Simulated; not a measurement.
# Fermi surface of NbVRe in space group Fmm2

```yaml
crystal:
  lattice:
    - [0.00000, 2.26763, 6.57642]
    - [1.56654, 0.00000, 6.57642]
    - [1.56654, 2.26763, 0.00000]
  atoms:
    - { symbol: Nb, position: [0.00105, 0.00105, 0.99895] }
    - { symbol: V, position: [0.67270, 0.67270, 0.32730] }
    - { symbol: Re, position: [0.32625, 0.32625, 0.67375] }
```

Level of theory: DFT PBEsol, scalar-relativistic, plane waves, PAW; levels and slopes on a k mesh at the converged density. No spin polarisation. k mesh for the levels: 18×18×18. Cell and positions as given, without relaxation (residual pressure −9 GPa). The cell comes from a database of computed structures, not from a measurement.

## 1. The sheets

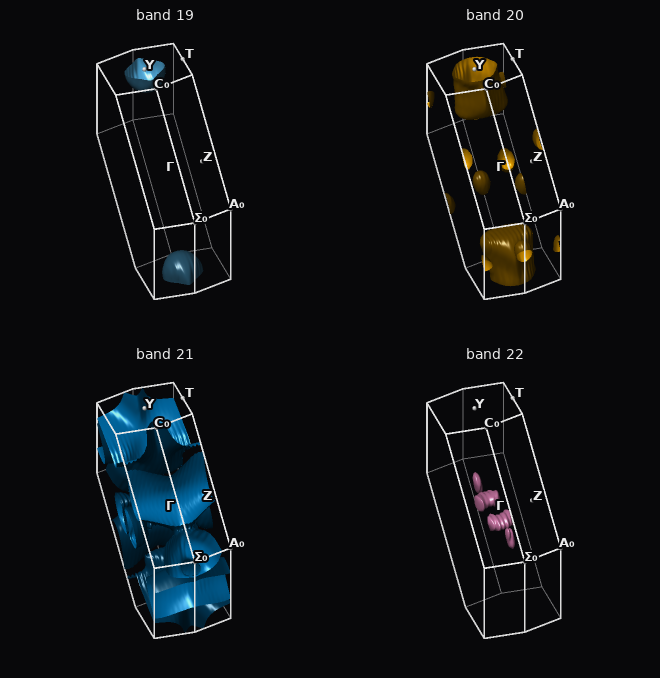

Fermi surface of this crystal. Each panel holds one band. The brighter face of a sheet looks towards empty states.

Q: What does each sheet look like, and where are the electron and hole pockets?

A: Four bands cross the Fermi level; this is a three-dimensional metal.

Band 19: one hole pocket centred at Y (1.6 % of the zone).
Band 20: one hole pocket centred at Y (5.4 % of the zone) and four hole pockets away from the named points and lines (each 0.18 % of the zone).
Band 21: two hole pockets on the A₀–Z line (each 0.83 % of the zone), two hole pockets on the Z–Γ line, no more than about three mesh steps wide (each 0.14 % of the zone) and a multiply connected open sheet, with filled and empty regions both running through the repeated zones in all directions (the band is filled at Z and empty at Γ, T, Y and L).
Band 22: two electron pockets on the Γ–Σ₀ line (each 0.20 % of the zone) and two electron pockets on the Γ–Σ₀ line, no more than about three mesh steps wide (each 0.05 % of the zone).
A pocket cut by a face of the zone is counted once with the part on the opposite face.
The shape of the surface of band 21 changes its kind within 0.03 eV of this level, so small parts may appear, vanish, join or separate.

Q: What does the calculation give for N(E_F) and the Drude plasma frequency?

A: The density of states at the Fermi level is 1.8 states/eV per primitive cell. The intraband plasma frequencies along the cartesian axes x, y and z of the cell as given are 5.7, 5.5 and 5.2 eV.

## 2. Speeds

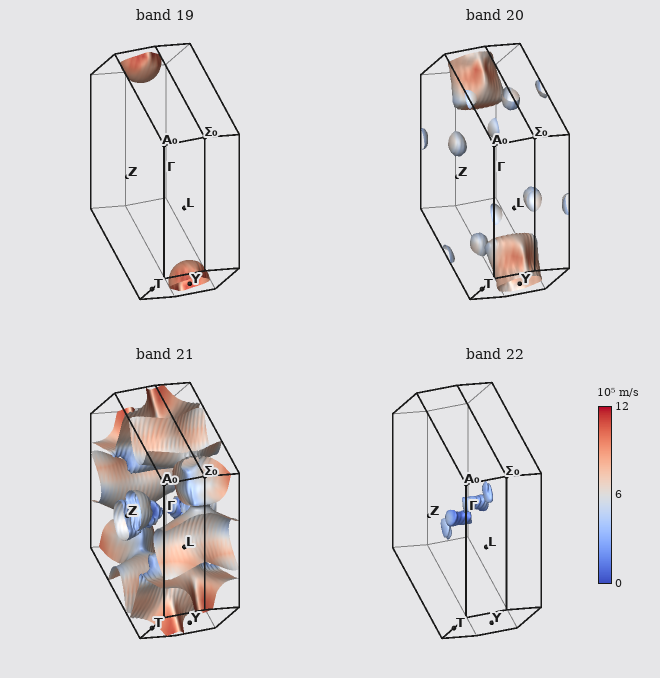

Fermi surface of this crystal, coloured by the Fermi speed.

Q: How fast are the electrons on each sheet?

A: Band 19: 7.9 to 11 × 10⁵ m/s over most of the sheet, 8.8 × 10⁵ m/s on average over states. Band 20: 4.6 to 9.3 × 10⁵ m/s over most of the sheet, 6.8 × 10⁵ m/s on average over states. Band 21: 3.2 to 8.9 × 10⁵ m/s over most of the sheet, 5.5 × 10⁵ m/s on average over states. Band 22: 1.1 to 4.5 × 10⁵ m/s over most of the sheet, 3.1 × 10⁵ m/s on average over states.

Q: Which of these bands adds most to the density of states at the Fermi level?

A: Band 21, with 1.3 of 1.8 states/eV per cell.

## 3. Cuts and bands

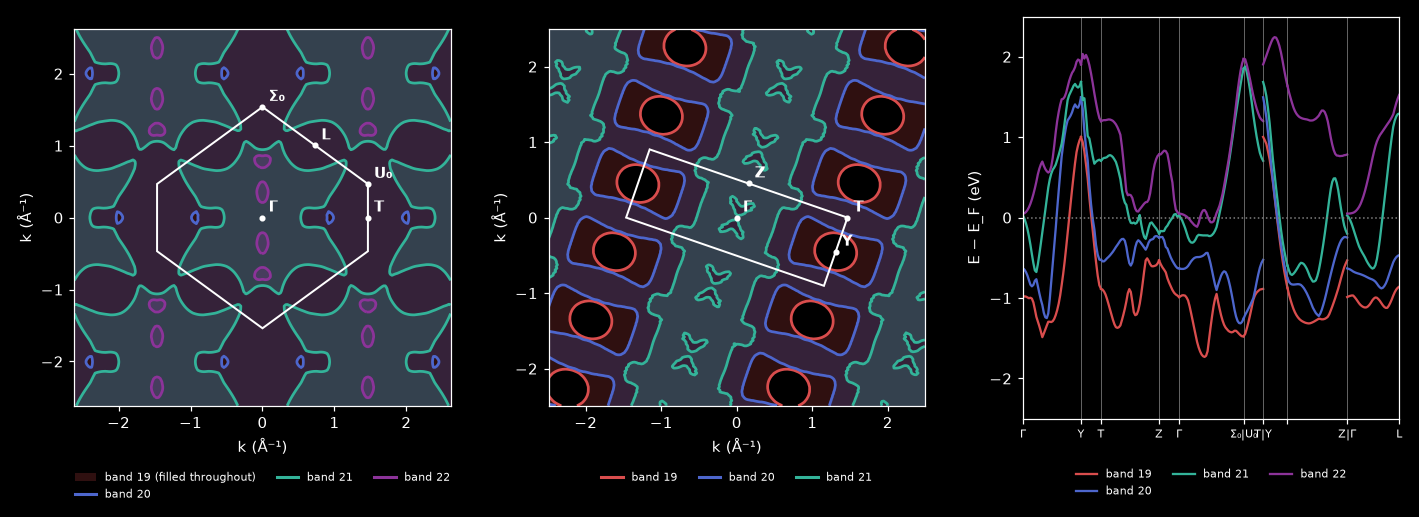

This crystal: cuts through the Fermi surface in the plane through Γ, T and L and the plane through Γ, T and Z, filled states shaded, and the bands that cross the Fermi level.

Q: Give each band's level at the labelled points, in eV from the Fermi level.

A:
| band | Γ | T | Z | Y | L |
| --- | --- | --- | --- | --- | --- |
| band 19 | −0.99 | −0.89 | −0.53 | +1.00 | −0.86 |
| band 20 | −0.63 | −0.53 | −0.25 | +1.50 | −0.47 |
| band 21 | +0.03 | +0.71 | −0.20 | +1.69 | +1.29 |
| band 22 | +0.05 | +1.20 | +0.79 | +1.90 | +1.52 |

Negative values are filled states.

Spin-orbit coupling is left out; with Nb and Re it can split, shift or remove sheets. A magnetic state wasn't tried and may lie lower. The mesh is coarse (steps of 0.14 Å⁻¹). Necks and pockets thinner than about two mesh steps aren't resolved, so separate pockets may in truth be joined.

The run (self-consistency and the dense mesh) took 3 min on 1 thread of Arm Neoverse V1, with other jobs on the host, peak memory 0.88 GiB.
